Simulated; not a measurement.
# CH₂B (doublet): one geometry, many settings

Aim: run CH₂B (doublet) at one geometry under a spread of methods and options, and see what each costs and gives.

Computed with an electronic-structure code, Gaussian basis. Level: the settings change from run to run.

13 further runs of the same task are left out: 2 that didn't finish, 11 set aside as unsound or not needed. Runs told in other sessions of the task aren't counted.

### Step 1. The geometry

The geometry is a PBE0/def2-TZVP stationary point (not a proven minimum).

4 atoms, charge 0, spin multiplicity 2.

Atoms are counted from 1 here; the program's logs count them from 0.

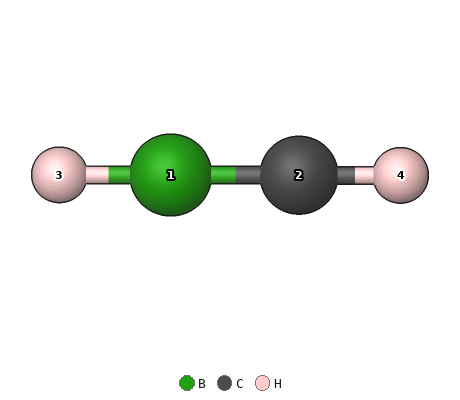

The structure; boron green, carbon dark grey, hydrogen pink; atoms are numbered from 1 in the order of the file.

As a file:

```
B     0.0000    0.0000    0.6493
C     0.0000    0.0000   -0.7007
H     0.0000    0.0000    1.8218
H     0.0000    0.0000   -1.7703
```

### Step 2. HF (ROHF)/6-31++G**

Contents of in.yaml:

```yaml
crystal:
  periodic: [false, false, false]
  atoms:
    - {symbol: B, position_ang: [0.000000, 0.000000, 0.649311]}
    - {symbol: C, position_ang: [0.000000, 0.000000, -0.700735]}
    - {symbol: H, position_ang: [0.000000, 0.000000, 1.821771]}
    - {symbol: H, position_ang: [0.000000, 0.000000, -1.770347]}
basis:
  gaussian: {orbitals: "6-31++G**"}
magnetization: {spin_polarized: false, initial_magnetization: 1}
hamiltonian: {xc: hf}
output: {forces: true, orbitals: {seedname: orbitals}}
```

Started as:

```
$ dft run in.yaml --threads 1 --pin off --events-out ev --progress --plain --max-ram 2393MiB
```

The log of the run:

```text
Functional definition: HF
  name "HF"
  cite "Fock, Z. Phys. 61, 126 (1930) doi:10.1007/BF01340294"
  parent pbe
  exchange = exact_x
  correlation = 0
448 factors; integrals over basis functions are off by at most 1.4e-3 eV
mean field evaluation 1: about -1729.1644 eV, gradient 2.1e1 eV
mean field evaluation 2: about -1729.1693 eV, gradient 2.1e1 eV
mean field evaluation 4: about -1730.6175 eV, gradient 2.7e0 eV
mean field evaluation 8: about -1730.6485 eV, gradient 2.0e-3 eV
mean field evaluation 16: about -1730.6485 eV, gradient 2.3e-5 eV
mean field -1730.64848465 eV, -63.6001587352 hartree, gradient 2.3e-5 eV, S^2 0.750000; 0 other end points of the search recorded, 0 dependent functions left out
the calculation of the forces begins
reference -1730.64848465 eV, -63.6001587352 hartree; 7, 6 occupied and 43, 44 virtual orbitals, 448 factors
Total energy: -1730.64848465 eV, -63.6001587352 hartree
Atom 0 at     0.000000     0.000000     0.649311 Å, force     0.000000     0.000000    -0.231021 eV/Å
Atom 1 at     0.000000     0.000000    -0.700735 Å, force    -0.000000    -0.000000     0.008938 eV/Å
Atom 2 at     0.000000     0.000000     1.821771 Å, force     0.000000    -0.000000    -0.195106 eV/Å
Atom 3 at     0.000000     0.000000    -1.770347 Å, force    -0.000000    -0.000000     0.417188 eV/Å
Dipole moment:    -0.000000     0.000000     0.069271 e Å
```

Run time: 0.51 s. Hardware: 1 thread of Arm Neoverse V1, shared host.

### Step 3. NEVPT2(5,6)/cc-pVDZ

Changes to in.yaml since step 2:

```diff
@@ -8,5 +8,5 @@
 basis:
-  gaussian: {orbitals: "6-31++G**"}
+  gaussian: {orbitals: cc-pVDZ}
 magnetization: {spin_polarized: false, initial_magnetization: 1}
-hamiltonian: {xc: hf}
-output: {forces: true, orbitals: {seedname: orbitals}}
+hamiltonian: {pseudopotentials: {relativity: scalar}}
+correlation: {method: sc_nevpt2, electrons: outside_noble_gas, active_space: {window: {electrons: 5, orbitals: 6}}}
```

Launched as before.

The log of the run:

```text
Functional definition: HF
  name "HF"
  cite "Fock, Z. Phys. 61, 126 (1930) doi:10.1007/BF01340294"
  parent pbe
  exchange = exact_x
  correlation = 0
354 factors; integrals over basis functions are off by at most 1.2e-3 eV
mean field evaluation 1: about -1730.1297 eV, gradient 1.7e1 eV
mean field evaluation 2: about -1730.1311 eV, gradient 1.7e1 eV
mean field evaluation 4: about -1731.1690 eV, gradient 2.5e0 eV
mean field evaluation 8: about -1731.1948 eV, gradient 1.5e-3 eV
mean field evaluation 16: about -1731.1948 eV, gradient 3.0e-4 eV
mean field -1731.19479361 eV, -63.6202352192 hartree, gradient 1.9e-6 eV, S^2 0.750000; 2 other end points of the search recorded, 0 dependent functions left out
reference -1731.19479361 eV, -63.6202352192 hartree; 7, 6 occupied and 31, 32 virtual orbitals, 354 factors
state -1732.87758165 eV, -63.6820765389 hartree
state -1732.87758165 eV, -63.6820765389 hartree; corrected -1736.20726961 eV, -63.8044403145 hartree
Total energy: -1736.20726961 eV, -63.8044403145 hartree
Relativity: scalar
```

Run time: 0.87 s. Hardware: 1 thread of Arm Neoverse V1, shared host.

From the report: 76 determinants; active occupations 1.98, 1.94, 0.98, 0.06, 0.02, 0.02.

### Step 4. CCSD on UHF/def2-SVP

Contents of in.yaml:

```yaml
crystal:
  periodic: [false, false, false]
  atoms:
    - {symbol: B, position_ang: [0.000000, 0.000000, 0.649311]}
    - {symbol: C, position_ang: [0.000000, 0.000000, -0.700735]}
    - {symbol: H, position_ang: [0.000000, 0.000000, 1.821771]}
    - {symbol: H, position_ang: [0.000000, 0.000000, -1.770347]}
basis:
  gaussian: {orbitals: def2-SVP}
magnetization: {spin_polarized: true, initial_magnetization: 1}
correlation: {method: ccsd, electrons: outside_noble_gas}
```

Launched as before.

The log of the run, shortened:

```text
Functional definition: HF
  name "HF"
  cite "Fock, Z. Phys. 61, 126 (1930) doi:10.1007/BF01340294"
  parent pbe
[...]
396 factors; integrals over basis functions are off by at most 1.3e-3 eV
[...]
mean field -1729.25334688 eV, -63.5488883678 hartree, gradient 9.7e-7 eV, S^2 0.777719; 4 other end points of the search recorded, 0 dependent functions left out
2 core orbitals not correlated: weight in the atoms' cores, before any rotation towards them, 1.000 or more for the frozen orbitals, at most 0.000 for the correlated occupied ones
reference -1729.25334688 eV, -63.5488883678 hartree; 5, 4 occupied and 31, 32 virtual orbitals, 396 factors
second order -4.91323622 eV of doubles, -0.00000000 eV of singles
cycle   1  -5.41096183 eV  change   -5.0e-1 eV  update   6.3e-2
[...]
cycle  11  -5.67018635 eV  change   -9.5e-7 eV  update   8.2e-6
Total energy: -1734.92353323 eV, -63.7572638727 hartree
```

It took 0.75 s on 1 thread of Arm Neoverse V1, shared host.

From the report: ⟨S²⟩ of the determinant 0.778 (pure doublet: 0.75); correlation -5.6702 eV; T1 0.022; largest double amplitude 0.10.

### Step 5. CCSD on UHF/def2-SVP

Changes to in.yaml since step 4:

```diff
@@ -10,2 +10,3 @@
 magnetization: {spin_polarized: true, initial_magnetization: 1}
-correlation: {method: ccsd, electrons: outside_noble_gas}
+hamiltonian: {pseudopotentials: {relativity: none}}
+correlation: {method: ccsd, electrons: all}
```

Launched as before.

The log of the run, shortened:

```text
Functional definition: HF
  name "HF"
  cite "Fock, Z. Phys. 61, 126 (1930) doi:10.1007/BF01340294"
  parent pbe
[...]
396 factors; integrals over basis functions are off by at most 1.3e-3 eV
[...]
mean field -1729.25334688 eV, -63.5488883678 hartree, gradient 9.7e-7 eV, S^2 0.777719; 4 other end points of the search recorded, 0 dependent functions left out
reference -1729.25334688 eV, -63.5488883678 hartree; 7, 6 occupied and 31, 32 virtual orbitals, 396 factors
second order -5.05414308 eV of doubles, -0.00000000 eV of singles
cycle   1  -5.54519390 eV  change   -4.9e-1 eV  update   6.3e-2
[...]
cycle  11  -5.80367122 eV  change   -9.0e-7 eV  update   8.2e-6
Total energy: -1735.05701810 eV, -63.7621693512 hartree
```

Wall time 0.99 s (1 thread of Arm Neoverse V1, shared host).

From the report: ⟨S²⟩ of the determinant 0.778 (pure doublet: 0.75); correlation -5.8037 eV; T1 0.018; largest double amplitude 0.10.

### Step 6. NEVPT4(SD)(7,7)/6-31G

Contents of in.yaml:

```yaml
crystal:
  periodic: [false, false, false]
  atoms:
    - {symbol: B, position_ang: [0.000000, 0.000000, 0.649311]}
    - {symbol: C, position_ang: [0.000000, 0.000000, -0.700735]}
    - {symbol: H, position_ang: [0.000000, 0.000000, 1.821771]}
    - {symbol: H, position_ang: [0.000000, 0.000000, -1.770347]}
basis:
  gaussian: {orbitals: 6-31G}
magnetization: {spin_polarized: false, initial_magnetization: 1}
correlation: {method: fic_nevpt4_sd, electrons: outside_noble_gas, active_space: {window: {electrons: 7, orbitals: 7}}}
```

The command is unchanged.

The log of the run:

```text
Functional definition: HF
  name "HF"
  cite "Fock, Z. Phys. 61, 126 (1930) doi:10.1007/BF01340294"
  parent pbe
  exchange = exact_x
  correlation = 0
317 factors; integrals over basis functions are off by at most 2.3e-4 eV
mean field evaluation 1: about -1728.9600 eV, gradient 1.6e1 eV
mean field evaluation 2: about -1728.9646 eV, gradient 1.6e1 eV
mean field evaluation 4: about -1729.8592 eV, gradient 2.4e0 eV
mean field evaluation 8: about -1729.8847 eV, gradient 3.8e-4 eV
mean field evaluation 16: about -1729.8847 eV, gradient 1.8e-6 eV
mean field -1729.88469129 eV, -63.5720898471 hartree, gradient 8.2e-6 eV, S^2 0.750000; 2 other end points of the search recorded, 0 dependent functions left out
reference -1729.88469129 eV, -63.5720898471 hartree; 7, 6 occupied and 15, 16 virtual orbitals, 317 factors
state -1731.74105606 eV, -63.6403099938 hartree
state -1731.74105606 eV, -63.6403099938 hartree; corrected -1733.82990320 eV, -63.7170737104 hartree
Total energy: -1733.82990320 eV, -63.7170737104 hartree
```

It took 2.4 s on 1 thread of Arm Neoverse V1, shared host.

From the report: 304 determinants; active occupations 2.00, 1.98, 1.93, 0.98, 0.07, 0.02, 0.02.

### Step 7. MP2 on UHF/6-31G*

Contents of in.yaml:

```yaml
crystal:
  periodic: [false, false, false]
  atoms:
    - {symbol: B, position_ang: [0.000000, 0.000000, 0.649311]}
    - {symbol: C, position_ang: [0.000000, 0.000000, -0.700735]}
    - {symbol: H, position_ang: [0.000000, 0.000000, 1.821771]}
    - {symbol: H, position_ang: [0.000000, 0.000000, -1.770347]}
basis:
  gaussian: {orbitals: "6-31G*", point_charges: [{charge: 0.50, position_ang: [3.543, 0.996, -0.647]}]}
magnetization: {spin_polarized: true, initial_magnetization: 1}
correlation: {method: mp2, electrons: all}
```

The command is unchanged.

The log of the run:

```text
Functional definition: HF
  name "HF"
  cite "Fock, Z. Phys. 61, 126 (1930) doi:10.1007/BF01340294"
  parent pbe
  exchange = exact_x
  correlation = 0
347 factors; integrals over basis functions are off by at most 1.3e-3 eV
mean field evaluation 1: about -1729.4904 eV, gradient 1.3e1 eV
mean field evaluation 2: about -1729.4946 eV, gradient 1.3e1 eV
mean field evaluation 4: about -1730.5801 eV, gradient 1.5e0 eV
mean field evaluation 8: about -1730.6088 eV, gradient 6.0e-2 eV
mean field evaluation 16: about -1730.5668 eV, gradient 5.9e-1 eV
mean field evaluation 32: about -1730.6041 eV, gradient 2.2e-1 eV
mean field -1730.60886553 eV, -63.5987027593 hartree, gradient 2.2e-6 eV, S^2 0.778731; 7 other end points of the search recorded, 0 dependent functions left out
reference -1730.60886553 eV, -63.5987027593 hartree; 7, 6 occupied and 27, 28 virtual orbitals, 347 factors
second order -4.91927033 eV of doubles, -0.00000000 eV of singles
Total energy: -1735.52813586 eV, -63.7794826096 hartree
```

It took 0.33 s on 1 thread of Arm Neoverse V1, shared host.

From the report: ⟨S²⟩ of the determinant 0.779 (pure doublet: 0.75).

### Step 8. BCCD/cc-pVDZ

Changes to in.yaml since step 7:

```diff
@@ -8,4 +8,6 @@
 basis:
-  gaussian: {orbitals: "6-31G*", point_charges: [{charge: 0.50, position_ang: [3.543, 0.996, -0.647]}]}
+  gaussian: {orbitals: cc-pVDZ}
 magnetization: {spin_polarized: true, initial_magnetization: 1}
-correlation: {method: mp2, electrons: all}
+hamiltonian: {xc: {name: PBE0}}
+correlation: {method: bccd, electrons: valence}
+scf: {omitted_lower_state_checks: [cluster_reference]}
```

Launched as before.

The log of the run, shortened:

```text
Functional definition: PBE0
  name "PBE0"
  cite "Adamo & Barone, J. Chem. Phys. 110, 6158 (1999) doi:10.1063/1.478522"
  cite "Perdew, Burke & Ernzerhof, Phys. Rev. Lett. 77, 3865 (1996) doi:10.1103/PhysRevLett.77.3865"
  parent pbe
[...]
354 factors; integrals over basis functions are off by at most 1.2e-3 eV
[...]
mean field -1739.62366292 eV, -63.9299904531 hartree, gradient 3.0e-6 eV, S^2 0.753508; 0 other end points of the search recorded, 0 dependent functions left out
2 core orbitals not correlated: weight in the atoms' cores, before any rotation towards them, 1.000 or more for the frozen orbitals, at most 0.000 for the correlated occupied ones
reference -1730.52508982 eV, -63.5956240589 hartree; 5, 4 occupied and 31, 32 virtual orbitals, 354 factors
second order -5.11381205 eV of doubles, -0.12144253 eV of singles
cycle   1  -5.62209687 eV  change   -3.9e-1 eV  update   5.7e-2
[...]
cycle  12  -5.82914984 eV  change    2.8e-6 eV  update   4.6e-6
Total energy: -1736.35423966 eV, -63.8098413644 hartree
Checks for a lower state left out: cluster_reference
```

It took 1.5 s on 1 thread of Arm Neoverse V1, shared host.

From the report: ⟨S²⟩ of the determinant 0.754 (pure doublet: 0.75); correlation -5.8291 eV; largest double amplitude 0.10.

### Step 9. BCCD on ROHF/cc-pVDZ

Contents of in.yaml:

```yaml
crystal:
  periodic: [false, false, false]
  atoms:
    - {symbol: B, position_ang: [0.000000, 0.000000, 0.649311]}
    - {symbol: C, position_ang: [0.000000, 0.000000, -0.700735]}
    - {symbol: H, position_ang: [0.000000, 0.000000, 1.821771]}
    - {symbol: H, position_ang: [0.000000, 0.000000, -1.770347]}
basis:
  gaussian: {orbitals: cc-pVDZ}
magnetization: {spin_polarized: false, initial_magnetization: 1}
correlation: {method: bccd, electrons: outside_noble_gas}
scf: {lower_state_search: full}
output: {forces: true}
```

The command is unchanged.

The log of the run, shortened:

```text
Functional definition: HF
  name "HF"
  cite "Fock, Z. Phys. 61, 126 (1930) doi:10.1007/BF01340294"
  parent pbe
[...]
354 factors; integrals over basis functions are off by at most 1.2e-3 eV
[...]
mean field -1730.63446093 eV, -63.5996433732 hartree, gradient 1.9e-6 eV, S^2 0.750000; 7 other end points of the search recorded, 0 dependent functions left out
[...]
2 core orbitals not correlated: weight in the atoms' cores, before any rotation towards them, 1.000 or more for the frozen orbitals, at most 0.000 for the correlated occupied ones
reference -1730.63446093 eV, -63.5996433732 hartree; 5, 4 occupied and 31, 32 virtual orbitals, 354 factors
second order -4.96424798 eV of doubles, -0.04309096 eV of singles
cycle   1  -5.53405425 eV  change   -5.3e-1 eV  update   6.0e-2
[...]
cycle  12  -5.74603590 eV  change    1.7e-6 eV  update   2.4e-6
[...]
Total energy: -1736.38049683 eV, -63.8108062977 hartree
Atom 0 at     0.000000     0.000000     0.649311 Å, force    -0.000000     0.000000     1.000110 eV/Å
Atom 1 at     0.000000     0.000000    -0.700735 Å, force    -0.000000     0.000000    -0.827962 eV/Å
Atom 2 at     0.000000     0.000000     1.821771 Å, force    -0.000000    -0.000000     0.343008 eV/Å
Atom 3 at     0.000000     0.000000    -1.770347 Å, force     0.000000     0.000000    -0.515155 eV/Å
Dipole moment:     0.000000    -0.000000    -0.036242 e Å
```

Run time: 2.4 s. Hardware: 1 thread of Arm Neoverse V1, shared host.

From the report: correlation -5.7460 eV; largest double amplitude 0.10.

### Step 10. BCCD on ROHF/6-31++G**

Changes to in.yaml since step 9:

```diff
@@ -8,6 +8,6 @@
 basis:
-  gaussian: {orbitals: cc-pVDZ}
+  gaussian: {orbitals: "6-31++G**"}
 magnetization: {spin_polarized: false, initial_magnetization: 1}
 correlation: {method: bccd, electrons: outside_noble_gas}
-scf: {lower_state_search: full}
+scf: {lower_state_search: light}
 output: {forces: true}
```

The command is unchanged.

The log of the run, shortened:

```text
Functional definition: HF
  name "HF"
  cite "Fock, Z. Phys. 61, 126 (1930) doi:10.1007/BF01340294"
  parent pbe
[...]
448 factors; integrals over basis functions are off by at most 1.4e-3 eV
[...]
mean field -1730.64848465 eV, -63.6001587352 hartree, gradient 2.6e-6 eV, S^2 0.750000; 2 other end points of the search recorded, 0 dependent functions left out
[...]
2 core orbitals not correlated: weight in the atoms' cores, before any rotation towards them, 1.000 or more for the frozen orbitals, at most 0.000 for the correlated occupied ones
reference -1730.64848465 eV, -63.6001587352 hartree; 5, 4 occupied and 43, 44 virtual orbitals, 448 factors
second order -5.07264447 eV of doubles, -0.03851554 eV of singles
cycle   1  -5.57533570 eV  change   -4.6e-1 eV  update   6.1e-2
[...]
cycle  13  -5.78511163 eV  change    4.6e-7 eV  update   1.1e-6
[...]
Total energy: -1736.43359628 eV, -63.8127576663 hartree
Atom 0 at     0.000000     0.000000     0.649311 Å, force     0.000000     0.000000     0.786122 eV/Å
Atom 1 at     0.000000     0.000000    -0.700735 Å, force     0.000000    -0.000000    -0.720798 eV/Å
Atom 2 at     0.000000     0.000000     1.821771 Å, force    -0.000000     0.000000    -0.126482 eV/Å
Atom 3 at     0.000000     0.000000    -1.770347 Å, force    -0.000000    -0.000000     0.061157 eV/Å
Dipole moment:     0.000000    -0.000000    -0.008558 e Å
```

It took 5.5 s on 1 thread of Arm Neoverse V1, shared host.

From the report: correlation -5.7851 eV; largest double amplitude 0.08.

### Step 11. The runs in one table

Where basis and cores are those of an earlier UCCSDT(Q)/cc-pVDZ run (-1736.6206 eV), and the records show the same count of frozen orbitals and kind of state, the miss against it is given; a blank cell means that this couldn't be shown.

| level | correlated | functions | energy (eV) | from UCCSDT(Q) (meV) | time |
| --- | --- | --- | --- | --- | --- |
| HF (ROHF)/6-31++G** |  | 50 | -1730.6485 |  | 0.51 s |
| NEVPT2(5,6)/cc-pVDZ (relativity set) | outside noble gas | 38 | -1736.2073 |  | 0.87 s |
| CCSD on UHF/def2-SVP | outside noble gas | 38 | -1734.9235 |  | 0.75 s |
| CCSD on UHF/def2-SVP | all | 38 | -1735.0570 |  | 0.99 s |
| NEVPT4(SD)(7,7)/6-31G | outside noble gas | 22 | -1733.8299 |  | 2.4 s |
| MP2 on UHF/6-31G* (beside a point charge) | all | 34 | -1735.5281 |  | 0.33 s |
| BCCD/cc-pVDZ (on PBE0 orbitals) | valence | 38 | -1736.3542 | 266.4 | 1.5 s |
| BCCD on ROHF/cc-pVDZ | outside noble gas | 38 | -1736.3805 | 240.1 | 2.4 s |
| BCCD on ROHF/6-31++G** | outside noble gas | 50 | -1736.4336 |  | 5.5 s |

### Step 12. What came out

| quantity | value |
| --- | --- |
| runs | 9 |
| quickest | MP2 on UHF/6-31G* (beside a point charge), 0.33 s |
| slowest | BCCD on ROHF/6-31++G**, 5.5 s |

Total energies in different bases, with other cores or another treatment of relativity can't be set against each other. BCCD on ROHF/6-31++G** took 17 times as long as MP2 on UHF/6-31G* (beside a point charge); the jobs differ in more than the method. Among the correlated runs with a miss given, it spans +240 to +266 meV. Cores frozen from Kohn-Sham orbitals shift the total energy.
